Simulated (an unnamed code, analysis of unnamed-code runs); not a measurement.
# Reproducing a measured hyperfine coupling: V_K centre in CaF2

Subject: V_K centre in CaF2. Wanted: its hyperfine coupling, in one set-up (PBE0 with 0.4 exact exchange, 96-site cell, PBE lattice, 420 eV, k: the zone centre alone, relaxed with the hybrid). The model is a cell of 96 host atoms. The isotropic coupling follows from the spin density at the nucleus, the nuclear g-factor and the total spin. The share of exact exchange is raised towards the value that wide-gap hosts need.

What was measured. 19F of the F2- molecule, contact part, printed as 267 G: 748.3 MHz, by EPR (spin resonance) (quoted in “Geometry and charge distribution of H centres in the fluorite structure”, 1981, S Parker, K S Song, C R A Catlow and A M Stoneham, quoting earlier work (1974)).

Method: plane-wave PAW DFT, PBE0 form with 0.4 exact exchange; relaxation of all atoms of a defect supercell, in the unnamed code.

In doubt: the hybrid run may have settled on a false gap or state (step 2), so the values of those runs are not to be relied on.

## Step 1: The structure

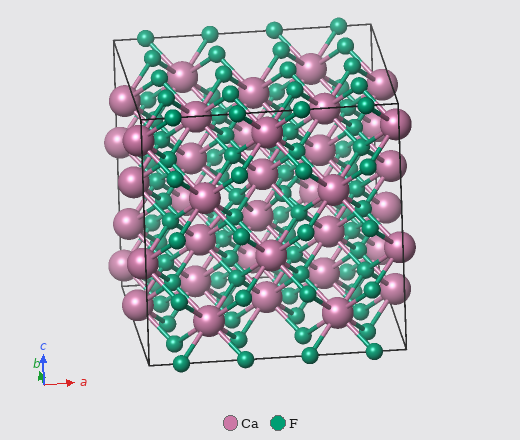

Start, viewed slightly off an axis; calcium pink, fluorine teal. Some periodic images of atoms are drawn too.

The cell holds 96 atoms: 32 Ca and 64 F. Its edges and angles: a = 11.021 Å, b = 11.021 Å, c = 11.021 Å, α = 90.0°, β = 90.0°, γ = 90.0°. It derives from CaF2 (space group Fm-3m). Nearest the centre at fractional (0.250, 0.375, 0.375): F6 at 0.99 Å, F12 at 0.99 Å, Ca16 at 1.95 Å, Ca27 at 1.95 Å, F33 at 3.08 Å, F31 at 3.08 Å, F22 at 3.08 Å, F20 at 3.08 Å. The cell carries charge +1.

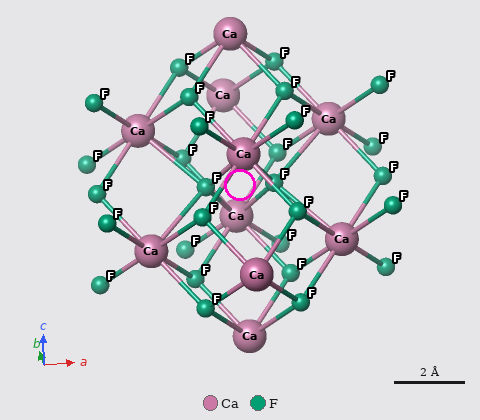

The atoms within 5 Å of the centre. A ring marks the centre wherever it is empty.

The host's primitive cell comes from a first run (plane-wave PAW DFT, PBE; relaxation of the host's cell and atoms): vectors of 3.896, 3.896 and 3.896 Å. That is 13.94 Å³ an atom, 2.7 % over the diffraction cell's volume. The supercell is built on it.

## Step 2: Relaxation, charge +1

Every later number rests on the structure around the defect, so the atoms are relaxed at the host's lattice first.

File relax/input.yaml:

```yaml
relax:
  f_tol: 0.02
  max_steps: 80
  escape_saddle: false
crystal:
  lattice:
    - [11.02087041, 0.0, 0.0]
    - [0.0, 11.02087041, 0.0]
    - [0.0, 0.0, 11.02087041]
  atoms:
    - { symbol: Ca, position: [0.0, 0.0, 0.0] }
    - { symbol: Ca, position: [0.0, 0.25, 0.25] }
    - { symbol: Ca, position: [0.25, 0.0, 0.25] }
    - { symbol: Ca, position: [0.25, 0.25, 0.0] }
    - { symbol: F, position: [0.125, 0.125, 0.125] }
    - { symbol: F, position: [0.160432773, 0.375, 0.375] }
    - { symbol: F, position: [0.375, 0.125, 0.375] }
    - { symbol: F, position: [0.375, 0.375, 0.125] }
    - { symbol: F, position: [0.125, 0.125, 0.375] }
    - { symbol: F, position: [0.125, 0.375, 0.125] }
    - { symbol: F, position: [0.375, 0.125, 0.125] }
    - { symbol: F, position: [0.339567227, 0.375, 0.375] }
[... 1 atom line left out ...]
    - { symbol: Ca, position: [0.0, 0.25, 0.75] }
[... 1 atom line left out ...]
    - { symbol: Ca, position: [0.25, 0.25, 0.5] }
    - { symbol: F, position: [0.125, 0.125, 0.625] }
[... 2 atom lines left out ...]
    - { symbol: F, position: [0.375, 0.375, 0.625] }
[... 1 atom line left out ...]
    - { symbol: F, position: [0.125, 0.375, 0.625] }
    - { symbol: F, position: [0.375, 0.125, 0.625] }
[... 1 atom line left out ...]
    - { symbol: Ca, position: [0.0, 0.5, 0.0] }
    - { symbol: Ca, position: [0.0, 0.75, 0.25] }
    - { symbol: Ca, position: [0.25, 0.5, 0.25] }
[... 1 atom line left out ...]
    - { symbol: F, position: [0.125, 0.625, 0.125] }
[... 1 atom line left out ...]
    - { symbol: F, position: [0.375, 0.625, 0.375] }
[... 1 atom line left out ...]
    - { symbol: F, position: [0.125, 0.625, 0.375] }
[... 1 atom line left out ...]
    - { symbol: F, position: [0.375, 0.625, 0.125] }
[... 1 atom line left out ...]
    - { symbol: Ca, position: [0.0, 0.5, 0.5] }
[... 1 atom line left out ...]
    - { symbol: Ca, position: [0.25, 0.5, 0.75] }
    - { symbol: Ca, position: [0.25, 0.75, 0.5] }
    - { symbol: F, position: [0.125, 0.625, 0.625] }
[... 5 atom lines left out ...]
    - { symbol: F, position: [0.375, 0.625, 0.625] }
[... 2 atom lines left out ...]
    - { symbol: Ca, position: [0.5, 0.25, 0.25] }
[... 3 atom lines left out ...]
    - { symbol: F, position: [0.625, 0.375, 0.375] }
    - { symbol: F, position: [0.875, 0.125, 0.375] }
    - { symbol: F, position: [0.875, 0.375, 0.125] }
    - { symbol: F, position: [0.625, 0.125, 0.375] }
    - { symbol: F, position: [0.625, 0.375, 0.125] }
[... 1 atom line left out ...]
    - { symbol: F, position: [0.875, 0.375, 0.375] }
    - { symbol: Ca, position: [0.5, 0.0, 0.5] }
    - { symbol: Ca, position: [0.5, 0.25, 0.75] }
[... 5 atom lines left out ...]
    - { symbol: F, position: [0.875, 0.375, 0.625] }
[... 1 atom line left out ...]
    - { symbol: F, position: [0.625, 0.375, 0.625] }
[... 2 atom lines left out ...]
    - { symbol: Ca, position: [0.5, 0.5, 0.0] }
    - { symbol: Ca, position: [0.5, 0.75, 0.25] }
[... 4 atom lines left out ...]
    - { symbol: F, position: [0.875, 0.625, 0.375] }
[... 1 atom line left out ...]
    - { symbol: F, position: [0.625, 0.625, 0.375] }
[... 3 atom lines left out ...]
    - { symbol: Ca, position: [0.5, 0.5, 0.5] }
[... 10 atom lines left out ...]
    - { symbol: F, position: [0.875, 0.875, 0.875] }
total_charge: 1
basis:
  ecutwfc: 420
  xc_grid: 2
hamiltonian:
  xc: { preset: pbe0, exx: 0.4 }
kpoints:
  mp_grid: { grid: [1, 1, 1] }
magnetization:
  spin_polarized: true
  initial_magnetization: 1
  spin_locking: { lock_magnetization: hard }
scf:
  occupations: { method: fermi_dirac, width: 0.01 }
  max_iter: 120
output:
  forces: true
checkpoint:
  write: "../relax.run"
  compress: false
  write_wavefunctions: true
  write_every: 100000
```

Command:

```
dft run input.yaml --threads 4 --pin off --max-ram 14131MiB --backend cpu --events-out ev --progress --plain --runs-dir out
```

Numbers of over 12 decimals in the logs are rounded to 6 here.

The program printed:

```text
[... repeated set-up lines and file paths are left out, and long positions are rounded to six places ...]
Engine: dft, aarch64-unknown-linux-gnu
Pseudopotentials: kind: paw
Pseudopotential: Ca, paw, valence charge 10, recommended cutoff 420 eV (normal), Ca.paw
Pseudopotential: F, paw, valence charge 7, recommended cutoff 420 eV (normal), F.paw
Functional definition: unnamed
  parameter a_1 = 0.4
  exchange = (1 - a_1)*pbe_x + a_1*exact_x
  correlation = pbe_c
Crystal: 96 atoms, lattice volume = 1338.590 Å³
Basis set: ecut = 420 eV, 26145 PW (Γ), exchange–correlation on 150×150×150 points (8 copies of the dense FFT grid, shifted against one another)
Bands: 480, of which v1, the nominal top of the filled ones, is band 384 counted from 1 (383 counted from 0)
Symmetry: 8 space group operations
Space group: Cmmm (ITA 65), of the structure as read, at distance tolerance 1.1e-4 Å
Magnetic group: BNS 65.481 (UNI 579), of the structure as read, at distance tolerance 1.1e-4 Å
k-points: 1
Non-local potential: Ca, projectors of the file, l = 0: 3, l = 1: 2, l = 2: 2
Non-local potential: F, projectors of the file, l = 0: 2, l = 1: 2, l = 2: 1
PAW form: soft (Blöchl's): semilocal exchange-correlation on the pseudo side does not see the compensation charge
PAW frozen core: Ca, regenerated for the run's functional, and the local potential with it (the file was generated under x = pbe(κ = 0.804, μ = 0.219515), c = pbe(β = 0.066725))
PAW frozen core: F, regenerated for the run's functional, and the local potential with it (the file was generated under x = pbe(κ = 0.804, μ = 0.219515), c = pbe(β = 0.066725))
PAW one-centre angular grid: Ca, 110 points (default); XC on 64 Gauss nodes
PAW one-centre angular grid: F, 110 points (default); XC on 64 Gauss nodes
Initial density: superposition of atomic densities (chi_scale 0.1, normalization cell, long waves kept (reshape's long-wave potential 0.07 eV rms))
Starting moments: Σ|m| = 1 μB on 96 of 96 sites
Initial wavefunctions: pseudopotential atomic-orbital guess
Functional: x = pbe(κ = 0.804, μ = 0.219515), c = pbe(β = 0.066725), warm-up for x = 0.6 pbe(κ = 0.804, μ = 0.219515) + 0.4 exact, c = pbe(β = 0.066725)
iter 1 solved again at ethr=4.12e-2 eV; its pass at ethr=1.00e-1 eV (dr2=3.16e2 eV) is discarded
SCF iter   1: F=—  HF=-110172.224438 eV  |F-HF|=—  |Δ(HF+E_count)|=         —  Δρ=7.90e-2 (↑7.64e-2 ↓7.90e-2)  dr2=3.20e2  dr2_m=7.65e-1  M=1.000 μB ∫|m|=1.102 μB  β_m=0.30  ethr=4.12e-2  ⟨swp⟩=3.0  Hψ=5432  notcnv=0
preconditioner: auto → none  [insulator: Δε(μ)=0.789 eV  Ē_g=15.740 eV  σ=0.010 eV  W_gap=1.00  n_scr=364 (ndim 8)  ℏωp=26.9 eV  f_vac=0.000  D(μ)=0.00/eV (n_scr^D=0)]
iter 2 solved again at ethr=3.76e-3 eV; its pass at ethr=4.12e-2 eV (dr2=2.88e1 eV) is discarded
SCF iter   2: F=—  HF=-110083.545975 eV  |F-HF|=—  |Δ(HF+E_count)|=    8.87e1  Δρ=2.29e-2 (↑2.11e-2 ↓2.29e-2)  dr2=2.90e1  dr2_m=1.07e-1  M=1.000 μB ∫|m|=1.053 μB  β_m=0.31  ethr=3.76e-3  ⟨swp⟩=14.0  Hψ=5294  notcnv=0  defer=5
spin=Collinear: Kerker preconditioning applied to the charge; magnetization (m = ρ↑ − ρ↓) channel mixes plain (no charge-response kernel on spin).
SCF iter   3: F=—  HF=-110079.596180 eV  |F-HF|=—  |Δ(HF+E_count)|=    3.95e0  Δρ=1.50e-2 (↑1.42e-2 ↓1.50e-2)  dr2=1.67e1  dr2_m=4.30e-2  M=1.000 μB ∫|m|=1.066 μB  β_m=0.65  ethr=3.76e-3  ⟨swp⟩=7.0  Hψ=2057  notcnv=0
SCF iter   4: F=—  HF=-110075.313245 eV  |F-HF|=—  |Δ(HF+E_count)|=    4.28e0  Δρ=1.54e-2 (↑5.49e-3 ↓1.54e-2)  dr2=3.51e0  dr2_m=6.75e-1  M=1.000 μB ∫|m|=1.167 μB  β_m=0.82  ethr=2.18e-3  ⟨swp⟩=14.0  Hψ=2877  notcnv=0
SCF iter   5: F=—  HF=-110076.058591 eV  |F-HF|=—  |Δ(HF+E_count)|=   7.45e-1  Δρ=1.38e-2 (↑5.19e-3 ↓1.38e-2)  dr2=4.08e0  dr2_m=3.24e-1  M=1.000 μB ∫|m|=1.151 μB  β_m=0.67  ethr=4.58e-4  ⟨swp⟩=17.0  Hψ=2742  notcnv=1
SCF iter   6: F=—  HF=-110075.593477 eV  |F-HF|=—  |Δ(HF+E_count)|=   4.65e-1  Δρ=7.76e-3 (↑1.53e-3 ↓7.76e-3)  dr2=1.58e0  dr2_m=1.78e-1  M=1.000 μB ∫|m|=1.119 μB  β_m=0.81  ethr=4.58e-4  ⟨swp⟩=7.5  Hψ=2013  notcnv=0
SCF iter   7: F=—  HF=-110075.735397 eV  |F-HF|=—  |Δ(HF+E_count)|=   1.42e-1  Δρ=1.08e-2 (↑1.75e-3 ↓1.08e-2)  dr2=1.58e0  dr2_m=3.34e-1  M=1.000 μB ∫|m|=1.157 μB  β_m=0.65  ethr=2.06e-4  ⟨swp⟩=9.5  Hψ=2162  notcnv=0  defer=2
SCF iter   8: F=—  HF=-110075.756979 eV  |F-HF|=—  |Δ(HF+E_count)|=   2.16e-2  Δρ=6.36e-3 (↑8.91e-4 ↓6.36e-3)  dr2=1.04e0  dr2_m=1.21e-1  M=1.000 μB ∫|m|=1.122 μB  β_m=0.59  ethr=2.06e-4  ⟨swp⟩=7.0  Hψ=1960  notcnv=0  defer=2
SCF iter   9: F=—  HF=-110075.779309 eV  |F-HF|=—  |Δ(HF+E_count)|=   2.23e-2  Δρ=5.72e-3 (↑7.85e-4 ↓5.72e-3)  dr2=7.98e-1  dr2_m=9.77e-2  M=1.000 μB ∫|m|=1.107 μB  β_m=0.33  ethr=1.36e-4  ⟨swp⟩=4.5  Hψ=2019  notcnv=0  defer=2
SCF iter  10: F=—  HF=-110075.785459 eV  |F-HF|=—  |Δ(HF+E_count)|=   6.15e-3  Δρ=6.44e-4 (↑3.98e-4 ↓6.44e-4)  dr2=3.32e-2  dr2_m=1.28e-3  M=1.000 μB ∫|m|=1.092 μB  β_m=0.67  ethr=1.04e-4  ⟨swp⟩=18.0  Hψ=2416  notcnv=1  defer=1
SCF iter  11: F=—  HF=-110075.788895 eV  |F-HF|=—  |Δ(HF+E_count)|=   3.44e-3  Δρ=2.06e-3 (↑2.76e-4 ↓2.06e-3)  dr2=1.07e-1  dr2_m=1.16e-2  M=1.000 μB ∫|m|=1.089 μB  β_m=0.67  ethr=4.33e-6  ⟨swp⟩=15.5  Hψ=3174  notcnv=1  defer=63
SCF iter  12: F=—  HF=-110075.788213 eV  |F-HF|=—  |Δ(HF+E_count)|=   6.83e-4  Δρ=2.41e-3 (↑1.17e-4 ↓2.41e-3)  dr2=1.15e-1  dr2_m=1.77e-2  M=1.000 μB ∫|m|=1.089 μB  β_m=0.54  ethr=4.33e-6  ⟨swp⟩=20.0  Hψ=2359  notcnv=5  defer=8
SCF iter  13: F=—  HF=-110075.786748 eV  |F-HF|=—  |Δ(HF+E_count)|=   1.46e-3  Δρ=1.13e-4 (↑9.24e-5 ↓1.13e-4)  dr2=2.34e-3  dr2_m=1.86e-5  M=1.000 μB ∫|m|=1.088 μB  β_m=0.71  ethr=4.33e-6  ⟨swp⟩=20.0  Hψ=2106  notcnv=4  defer=1
SCF iter  14: F=—  HF=-110075.788409 eV  |F-HF|=—  |Δ(HF+E_count)|=   1.66e-3  Δρ=3.19e-3 (↑8.66e-5 ↓3.19e-3)  dr2=1.81e-1  dr2_m=3.11e-2  M=1.000 μB ∫|m|=1.092 μB  β_m=0.71  ethr=3.05e-7  ⟨swp⟩=16.0  Hψ=2674  notcnv=2  defer=8
SCF iter  15: F=—  HF=-110075.786711 eV  |F-HF|=—  |Δ(HF+E_count)|=   1.70e-3  Δρ=8.36e-4 (↑5.67e-5 ↓8.36e-4)  dr2=1.33e-2  dr2_m=2.12e-3  M=1.000 μB ∫|m|=1.088 μB  β_m=0.76  ethr=3.05e-7  ⟨swp⟩=12.5  Hψ=1824  notcnv=1  defer=8
SCF iter  16: F=—  HF=-110075.786571 eV  |F-HF|=—  |Δ(HF+E_count)|=   1.41e-4  Δρ=2.19e-4 (↑2.71e-5 ↓2.19e-4)  dr2=1.07e-3  dr2_m=1.41e-4  M=1.000 μB ∫|m|=1.088 μB  β_m=0.70  ethr=3.05e-7  ⟨swp⟩=16.0  Hψ=2088  notcnv=0  defer=8
SCF iter  17: F=—  HF=-110075.786582 eV  |F-HF|=—  |Δ(HF+E_count)|=   1.18e-5  Δρ=4.20e-4 (↑1.72e-5 ↓4.20e-4)  dr2=3.16e-3  dr2_m=5.33e-4  M=1.000 μB ∫|m|=1.088 μB  β_m=0.54  ethr=1.39e-7  ⟨swp⟩=15.0  Hψ=1894  notcnv=1  defer=11  recentre
[...]
relax step   1: F+E_penalty+E_count = -110129.23031952 eV  Δ(F+E_penalty+E_count) = +0.000e0 eV  max|allowed force component| = 2.644e0 eV/Å  Δτ_max = 0.0000 Å  (72 SCF iters, accepted)
[... the SCF cycles and remarks between the steps are left out from here to the last step ...]
relax step   2: F+E_penalty+E_count = -110130.49269255 eV  Δ(F+E_penalty+E_count) = -1.262e0 eV  max|allowed force component| = 3.268e-1 eV/Å  Δτ_max = 0.1963 Å  (12 SCF iters, dr2 threshold 1.00e-4 eV, accepted)
relax step   3: F+E_penalty+E_count = -110130.65947470 eV  Δ(F+E_penalty+E_count) = -1.668e-1 eV  max|allowed force component| = 1.996e-1 eV/Å  Δτ_max = 0.0499 Å  (13 SCF iters, dr2 threshold 6.68e-6 eV, accepted)
relax step   4: F+E_penalty+E_count = -110130.66718090 eV  Δ(F+E_penalty+E_count) = -7.706e-3 eV  max|allowed force component| = 1.910e-1 eV/Å  Δτ_max = 0.0765 Å  (15 SCF iters, dr2 threshold 2.49e-6 eV, accepted)
relax step   5: F+E_penalty+E_count = -110130.69108135 eV  Δ(F+E_penalty+E_count) = -2.390e-2 eV  max|allowed force component| = 1.545e-2 eV/Å  Δτ_max = 0.0321 Å  (12 SCF iters, dr2 threshold 1.36e-5 eV, accepted)
iter 1 solved again at ethr=2.36e-11 eV; its pass at ethr=1.00e-1 eV (dr2=1.81e-7 eV) is discarded
SCF iter   1: F=—  HF=-110130.691081 eV  |F-HF|=—  |Δ(HF+E_count)|=         —  Δρ=3.07e-6 (↑3.04e-6 ↓3.07e-6)  dr2=1.84e-7  dr2_m=3.52e-10  M=1.000 μB ∫|m|=1.153 μB  β_m=0.30  ethr=2.36e-11  ⟨swp⟩=16.0  Hψ=4254  notcnv=0
SCF iter   2: F=-110130.691081 eV  HF=-110130.691081 eV  |F-HF|=3.94e-8  |Δ(HF+E_count)|=   5.98e-8  Δρ=1.88e-6 (↑1.86e-6 ↓1.88e-6)  dr2=6.29e-8  dr2_m=1.85e-10  M=1.000 μB ∫|m|=1.153 μB  ethr=2.36e-11  ⟨swp⟩=6.0  Hψ=1807  notcnv=0  defer=3
SCF 19 converged in 2 iterations: F = -110130.691081 eV  dr2 = 6.29e-8
  Residual-converged pass: ⟨swp⟩=2.0  Hψ=1658  notcnv=0  max |occ|·‖R‖ = 4.4e-6 eV (tolerance 6.7e-6 eV)  dr2=6.08e-8  dr2_m=1.86e-10  dr2_onsite=8.52e-9  max |Δocc| = 0.0e0
hybrid outer 1: dexx = +2.289e-9 eV, tail = 1.43e-7 eV
SCF iter   1: F=—  HF=-110130.691081 eV  |F-HF|=—  |Δ(HF+E_count)|=         —  Δρ=1.81e-6 (↑1.79e-6 ↓1.81e-6)  dr2=5.60e-8  dr2_m=1.90e-10  M=1.000 μB ∫|m|=1.153 μB  β_m=0.30  ethr=9.34e-11  ⟨swp⟩=16.0  Hψ=3039  notcnv=0
SCF iter   2: F=—  HF=-110130.691081 eV  |F-HF|=—  |Δ(HF+E_count)|=   1.50e-8  Δρ=1.10e-6 (↑1.08e-6 ↓1.10e-6)  dr2=1.88e-8  dr2_m=9.74e-11  M=1.000 μB ∫|m|=1.153 μB  β_m=0.51  ethr=7.30e-12  ⟨swp⟩=7.0  Hψ=1813  notcnv=0  defer=1
iter 3 solved again at ethr=1.00e-12 eV; its pass at ethr=2.44e-12 eV (dr2=3.09e-10 eV) is discarded
SCF iter   3: F=-110130.691081 eV  HF=-110130.691081 eV  |F-HF|=5.82e-11  |Δ(HF+E_count)|=   2.66e-9  Δρ=1.37e-7 (↑1.37e-7 ↓1.36e-7)  dr2=3.23e-10  dr2_m=6.30e-12  M=1.000 μB ∫|m|=1.153 μB  ethr=4.24e-12 (applied; sched 1.00e-12)  ⟨swp⟩=4.0  Hψ=3765  notcnv=0
SCF 20 converged in 3 iterations: F = -110130.691081 eV  dr2 = 3.23e-10
  Residual-converged pass: ⟨swp⟩=2.0  Hψ=1587  notcnv=0  max |occ|·‖R‖ = 8.7e-7 eV (tolerance 1.1e-6 eV)  dr2=3.59e-10  dr2_m=6.27e-12  dr2_onsite=3.81e-11  max |Δocc| = 0.0e0
hybrid outer 2: dexx = +4.205e-9 eV, tail = 7.35e-10 eV, Δε = 1.09e-5 eV (about 2.56e-6 eV left of the loop's levels), ΔF = 3.49e-4 eV/Å (tail 4.16e-4)
this state was not tested for a lower state beside it, because the functional holds exact exchange (a hybrid, or Hartree-Fock), whose exchange loop this test does not read (fock_operator); [...]
relax step   6: F+E_penalty+E_count = -110130.69108141 eV  Δ(F+E_penalty+E_count) = -5.524e-8 eV  max|allowed force component| = 1.542e-2 eV/Å  Δτ_max = 0.0000 Å  (5 SCF iters, accepted)
hybrid SCF converged: 2 outer / 5 inner (+0 warm-up), last move |dexx| = 4.20e-9 eV, tail = 7.35e-10 eV
Magnetization: 1.0000 μB (384.0000 up, 383.0000 down)
Absolute magnetization: 1.1566 μB (∫|ρ↑−ρ↓|, with the PAW one-centre terms)
Spin contamination: 0.0091 ħ² per cell (⟨S²⟩ above its minimum at these occupations)
Per-site moments (μB) at R_I (Å): [(-2.6834117537789928e-8, 0.978321), (5.7255830822380775e-5, 0.946047), (1.087447333765423e-6, 0.979113), [... 93 left out ...]
Free energy (F): -110130.691081 eV
Harris-Foulkes:  -110130.691081 eV  (|F-HF|=5.82e-11)
Internal energy: -110130.691081 eV  (E = F + TS)
E sigma→0 (E₀):  -110130.691081 eV
Fermi energy:    2.655495 (↑ 5.663181, ↓ 2.652009) eV
--- Per-component energies (eV) ---
  E_band       = -9420.179137
  E_kinetic    = 22347.790562
  E_local      = -58151.678679  (includes V_loc(G=0)·N_el)
  E_nonlocal   = 6573.885343
  E_hartree    = 20806.888016
  E_xc         = -6043.254965
  E_vxc        = -7646.902696  (∫ρ·V_xc dr)
  E_exx        = -4734.547319  (= α·E_x^exact, valence–valence)
  E_paw        = -39174.201994  (= ΣΔE_a)
  E_vpaw       = -4688.085217  (= ΣTr[D̂ρ^β])
  E_aug_tail   = 0.130027  (compensation charges beyond the density's cutoff)
  E_ewald      = -51745.440960
  E_core_change = -10.261110  (= ΣΔE_core)
  E_smearing   = -0.000000  (= −TS)
  E_closure    = -0.000001  (closes the sum)
  E_deformation_potential = 14.677890  (in the stress; not in F)
  Σ components = -110130.691081   (vs F -110130.691081, Δ=-1.46e-11)
--- Forces (eV/Å), atoms counted from 1 ---
  atom   1  Ca    -0.01541906     0.00809435     0.00809435
  atom   2  Ca     0.00951119    -0.00225872    -0.00225872
  [... 3 atoms left out ...]
  atom   6  F     -0.00470918     0.00000000     0.00000000
  [... 2 atoms left out ...]
  atom   9  F      0.00052601     0.00243272    -0.00782054
  atom  10  F      0.00052601    -0.00782054     0.00243272
  [... 1 atom left out ...]
  atom  12  F      0.00470918     0.00000000     0.00000000
  [... 3 atoms left out ...]
  atom  16  Ca    -0.00000000     0.00013380    -0.00013380
  [... 3 atoms left out ...]
  atom  20  F     -0.00052601     0.00782054    -0.00243272
  [... 1 atom left out ...]
  atom  22  F      0.00052601     0.00782054    -0.00243272
  [... 4 atoms left out ...]
  atom  27  Ca    -0.00000000    -0.00013380     0.00013380
  [... 3 atoms left out ...]
  atom  31  F     -0.00052601    -0.00243272     0.00782054
  [... 1 atom left out ...]
  atom  33  F      0.00052601    -0.00243272     0.00782054
  [... 63 atoms left out ...]
  max |Σ_I F_I| component: 2.78e-17 eV/Å
--- Band table (eV) ---
  k-point 0 ↑: bands = ["-39.6615", "-39.6596", "-39.6573", "-39.6569", [... 428 left out ...] "14.6583", "14.6585", "14.6671", "14.6765"]
  k-point 0 ↓: bands = ["-39.6613", "-39.6594", "-39.6571", "-39.6567", [... 428 left out ...] "14.6595", "14.6629", "14.6668", "14.6765"]
  guard bands above this table: 44 of the run's 480 bands. The solve was not asked for them (output.publish_guard_bands: true or output.eigenvalues: true publishes all)
--- Relaxed structure (6 steps of the walk, 6 accepted, 0 SCFs on fresh bases) ---
  F+E_penalty+E_count = -110130.69108141 eV   max|allowed force component| = 1.542e-2 eV/Å
  atoms:
    - { symbol: Ca, position: [-2.236352231022088e-7, -0.001044, -0.001044] }
    - { symbol: Ca, position: [-0.004663, 0.243131, 0.243131] }
    [... 3 atoms left out ...]
    - { symbol: F, position: [0.163814, 0.375, 0.375] }
    [... 2 atoms left out ...]
    - { symbol: F, position: [0.123229, 0.128764, 0.378739] }
    - { symbol: F, position: [0.123229, 0.378739, 0.128764] }
    [... 1 atom left out ...]
    - { symbol: F, position: [0.336186, 0.375, 0.375] }
    [... 3 atoms left out ...]
    - { symbol: Ca, position: [0.250000, 0.234152, 0.515848] }
    [... 3 atoms left out ...]
    - { symbol: F, position: [0.376771, 0.371261, 0.621236] }
    [... 1 atom left out ...]
    - { symbol: F, position: [0.123229, 0.371261, 0.621236] }
    [... 4 atoms left out ...]
    - { symbol: Ca, position: [0.250000, 0.515848, 0.234152] }
    [... 3 atoms left out ...]
    - { symbol: F, position: [0.376771, 0.621236, 0.371261] }
    [... 1 atom left out ...]
    - { symbol: F, position: [0.123229, 0.621236, 0.371261] }
    [... 63 atoms left out ...]
```

Wall time 82 min (4 threads of Arm Neoverse V2, shared host); peak memory 6.5 GiB; 5.3 h of CPU time.

(Continued in part 2 of 2.)

[Logs are printed without paths, hosts, clocks, repeated set-up lines and the standing remarks that a program may print on its own settings, such as how far it seeks lower states.]

[Hosts, paths, dates, database ids (printed as entryN), source tags and the programs' standing remarks are cut or masked in the printed files.]

[For some hosts the program warned that the k-mesh of the response run may be too coarse for force constants and the static dielectric constant; such warnings are not shown here.]
